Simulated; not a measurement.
# BSiH₃ (triplet): a spread of methods, bases and active spaces at distance B1–H4 along a hydrogen transfer = 1.241 Å

Aim: run BSiH₃ (triplet) at one geometry under a spread of methods, basis sets, frozen cores, active spaces and options, and see what each costs and gives.

The runs use an electronic-structure code, Gaussian basis; the settings change from run to run.

## (1) The system

The geometry derives from fragments relaxed apart (PBE0/def2-TZVP) and kept rigid, so it is no stationary point. A hydrogen atom is moved between rigid fragments.

5 atoms, charge 0, spin multiplicity 3.

Atoms are counted from 1 here; the program's logs count them from 0.

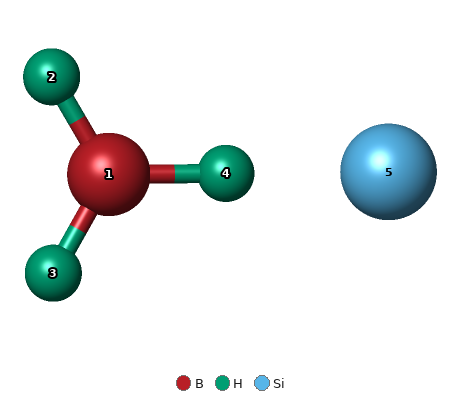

The structure; boron red, hydrogen teal, silicon blue; atoms are numbered from 1 in the order of the file.

## (2) NEVPT4(SD)(2,3)/STO-3G

File in.yaml:

```yaml
crystal:
  periodic: [false, false, false]
  atoms:
    - {symbol: B, position_ang: [-1.987614, 0.000000, 0.000000]}
    - {symbol: H, position_ang: [-2.584347, 1.033571, 0.000000]}
    - {symbol: H, position_ang: [-2.584347, -1.033571, 0.000000]}
    - {symbol: H, position_ang: [-0.746614, 0.000000, 0.000000]}
    - {symbol: Si, position_ang: [0.977386, 0.000000, 0.000000]}
basis:
  gaussian: {orbitals: STO-3G}
magnetization: {spin_polarized: false, initial_magnetization: 2}
correlation: {method: fic_nevpt4_sd, electrons: outside_noble_gas, active_space: {window: {electrons: 2, orbitals: 3}}}
```

On the command line:

```sh
$ dft run in.yaml --threads 1 --pin off --events-out ev --progress --plain --max-ram 2393MiB
```

The program printed:

```text
Functional definition: HF
  name "HF"
  cite "Fock, Z. Phys. 61, 126 (1930) doi:10.1007/BF01340294"
  parent pbe
  exchange = exact_x
  correlation = 0
195 factors; integrals over basis functions are off by at most 6.7e-5 eV
mean field evaluation 1: about -8475.3588 eV, gradient 1.1e1 eV
mean field evaluation 2: about -8475.3690 eV, gradient 1.1e1 eV
mean field evaluation 4: about -8476.5891 eV, gradient 1.5e0 eV
mean field evaluation 8: about -8476.6484 eV, gradient 3.4e-2 eV
mean field evaluation 16: about -8475.7629 eV, gradient 1.0e-2 eV
mean field evaluation 32: about -8474.9455 eV, gradient 3.5e-6 eV
mean field evaluation 64: about -8475.7628 eV, gradient 5.6e-3 eV
mean field evaluation 96: about -8475.7629 eV, gradient 1.1e-5 eV
mean field evaluation 128: about -8476.3457 eV, gradient 4.3e0 eV
mean field -8476.64846951 eV, -311.5110855758 hartree, gradient 1.1e-6 eV, S^2 2.000000; 17 other end points of the search recorded, 0 dependent functions left out
reference -8476.64846951 eV, -311.5110855758 hartree; 12, 10 occupied and 5, 7 virtual orbitals, 195 factors
state -8476.64846951 eV, -311.5110855758 hartree
state -8476.64846951 eV, -311.5110855758 hartree; corrected -8478.47751529 eV, -311.5783017684 hartree
WARN: 1 active orbitals are nearly empty or full. The corrections depend on them more than the energy does, and are more stable in an active space without them
Total energy: -8478.47751529 eV, -311.5783017684 hartree
```

Wall time 0.27 s (1 thread of AMD EPYC 9R45, shared host).

From the report: 4 determinants; active occupations 1.00, 1.00, 0.00. The report marks this result as in doubt.

## (3) CCSD on UHF/STO-3G

Edit in.yaml of step 2 so:

```diff
@@ -9,4 +9,4 @@
 basis:
-  gaussian: {orbitals: STO-3G}
-magnetization: {spin_polarized: false, initial_magnetization: 2}
-correlation: {method: fic_nevpt4_sd, electrons: outside_noble_gas, active_space: {window: {electrons: 2, orbitals: 3}}}
+  gaussian: {orbitals: STO-3G, point_charges: [{charge: 1.00, position_ang: [4.177, 0.493, 0.575]}]}
+magnetization: {spin_polarized: true, initial_magnetization: 2}
+correlation: {method: ccsd, electrons: outside_noble_gas}
```

Same command.

The program printed, shortened:

```text
Functional definition: HF
  name "HF"
  cite "Fock, Z. Phys. 61, 126 (1930) doi:10.1007/BF01340294"
  parent pbe
[...]
195 factors; integrals over basis functions are off by at most 6.7e-5 eV
[...]
mean field -8476.88229931 eV, -311.5196786624 hartree, gradient 2.0e-6 eV, S^2 2.005048; 11 other end points of the search recorded, 0 dependent functions left out
determinant -8476.88229931 eV, -311.5196786624 hartree, with singles and doubles -8478.72548182 eV, -311.5874143704 hartree
determinant -8476.03792221 eV, -311.4886483763 hartree, with singles and doubles -8477.92495462 eV, -311.5579955385 hartree
determinant -8475.99415710 eV, -311.4870400384 hartree, with singles and doubles -8477.87615949 eV, -311.5562023504 hartree
determinant -8474.28625977 eV, -311.4242759691 hartree, with singles and doubles -8476.40890001 eV, -311.5022815590 hartree
6 core orbitals not correlated: weight in the atoms' cores, before any rotation towards them, 1.000 or more for the frozen orbitals, at most 0.000 for the correlated occupied ones
reference -8476.88229931 eV, -311.5196786624 hartree; 6, 4 occupied and 5, 7 virtual orbitals, 195 factors
second order -1.25560803 eV of doubles, -0.00000000 eV of singles
cycle   1  -1.84310994 eV  change    7.3e-5 eV  update   1.2e-3
[...]
cycle  11  -1.84364888 eV  change   -1.2e-5 eV  update   5.5e-6
Total energy: -8478.72594819 eV, -311.5874315090 hartree
```

Wall time 0.21 s (1 thread of AMD EPYC 9R45, shared host).

From the report: ⟨S²⟩ of the determinant 2.005 (pure triplet: 2.00); correlation -1.8436 eV; T1 0.016; largest double amplitude 0.09.

## (4) CISD/6-31++G**

File in.yaml:

```yaml
crystal:
  periodic: [false, false, false]
  atoms:
    - {symbol: B, position_ang: [-1.987614, 0.000000, 0.000000]}
    - {symbol: H, position_ang: [-2.584347, 1.033571, 0.000000]}
    - {symbol: H, position_ang: [-2.584347, -1.033571, 0.000000]}
    - {symbol: H, position_ang: [-0.746614, 0.000000, 0.000000]}
    - {symbol: Si, position_ang: [0.977386, 0.000000, 0.000000]}
basis:
  gaussian: {orbitals: "6-31++G**"}
magnetization: {spin_polarized: false, initial_magnetization: 2}
hamiltonian: {pseudopotentials: {relativity: scalar}}
correlation: {active_space: {ras: {orbitals: [4, 2, 48], electrons: 10, max_holes: 2, max_particles: 2}, fixed_orbitals: true}}
output: {forces: true}
```

Same command.

The program printed, shortened:

```text
Functional definition: HF
  name "HF"
  cite "Fock, Z. Phys. 61, 126 (1930) doi:10.1007/BF01340294"
  parent pbe
[...]
529 factors; integrals over basis functions are off by at most 1.3e-3 eV
[...]
mean field -8592.29369860 eV, -315.7609693579 hartree, gradient 2.3e-6 eV, S^2 2.000000; 5 other end points of the search recorded, 0 dependent functions left out
reference -8592.29369860 eV, -315.7609693579 hartree; 12, 10 occupied and 48, 50 virtual orbitals, 529 factors
state -8596.97759318 eV, -315.9330993086 hartree
[...]
Total energy: -8596.97759318 eV, -315.9330993086 hartree
Relativity: scalar
Atom 0 at    -1.987614     0.000000     0.000000 Å, force    -0.095861    -0.000000     0.000000 eV/Å
Atom 1 at    -2.584347     1.033571     0.000000 Å, force     0.449319    -0.143754    -0.000000 eV/Å
Atom 2 at    -2.584347    -1.033571     0.000000 Å, force     0.449319     0.143754     0.000000 eV/Å
Atom 3 at    -0.746614     0.000000     0.000000 Å, force    -1.657434     0.000000    -0.000000 eV/Å
Atom 4 at     0.977386     0.000000     0.000000 Å, force     0.854657     0.000000    -0.000000 eV/Å
Dipole moment:    -0.421629     0.000000     0.000000 e Å
```

Wall time 5.5 s (1 thread of AMD EPYC 9R45, shared host); peak memory 0.32 GiB.

From the report: 86,266 determinants.

## (5) All runs side by side

 † marks a result that the program doubts.

```
                                     level         correlated  functions  energy (eV)    time
                  NEVPT4(SD)(2,3)/STO-3G †  outside noble gas         17   -8478.4775  0.27 s
CCSD on UHF/STO-3G (beside a point charge)  outside noble gas         17   -8478.7259  0.21 s
           CISD/6-31++G** (relativity set)            valence         60   -8596.9776   5.5 s
```

## (6) Results

```
quantity                                               value
    runs                                                   3
quickest  CCSD on UHF/STO-3G (beside a point charge), 0.21 s
 slowest              CISD/6-31++G** (relativity set), 5.5 s
```

**Reading.** Total energies in different bases, with other cores or another treatment of relativity can't be set against each other. CISD/6-31++G** (relativity set) took 26 times as long as CCSD on UHF/STO-3G (beside a point charge); the jobs differ in more than the method.
